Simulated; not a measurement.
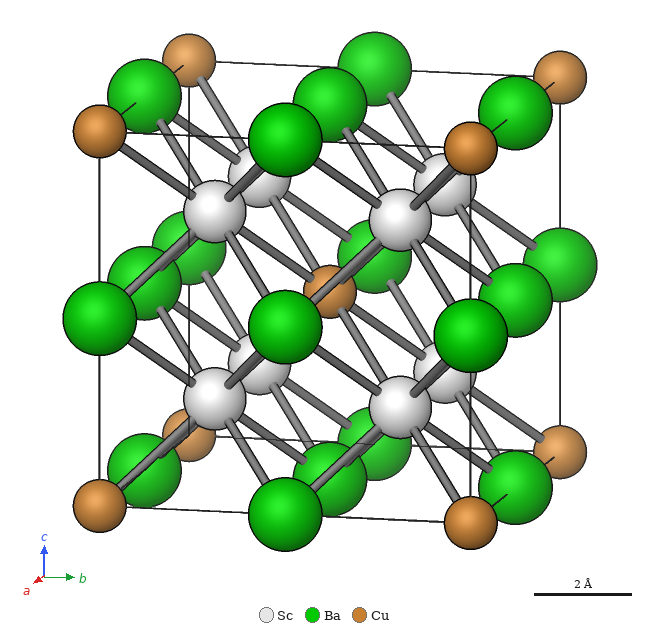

Ball-and-stick drawing of the structure, looking slightly off an axis. Atoms at the boundary of the conventional unit cell (the box) are drawn once for each face, edge or corner they touch. Cell: a = 7.928 Å, b = 7.928 Å, c = 7.928 Å, α = 90.00°, β = 90.00°, γ = 90.00°.

Describe the crystal.

The material is Ba3Sc4Cu. It is body-centred cubic, space group Im-3m (No. 229). Counting shared atoms by their share gives 6 Ba, 8 Sc, 2 Cu, or 16 atoms. Around each Sc lie six Ba and two Cu in a cubic arrangement (about 3.4 Å to Ba, 3.4 Å to Cu). About every Ba there are eight Sc in a cubic arrangement at about 3.4 Å. The Cu atoms are each bonded to eight Sc in a cubic arrangement at about 3.4 Å. The bonds build a three-dimensional framework.

Provenance: a structure as deposited in the Crystallography Open Database, with elements exchanged, so it need not be a known form of the compound. A relaxation with the program, DFT PBE, scalar-relativistic, plane waves, PAW gave the geometry drawn.

Time and hardware: the PBE cell relaxation behind this (8 atoms in its input) took 71 s (wall time) on one thread (processor not recorded). The program was a development build.
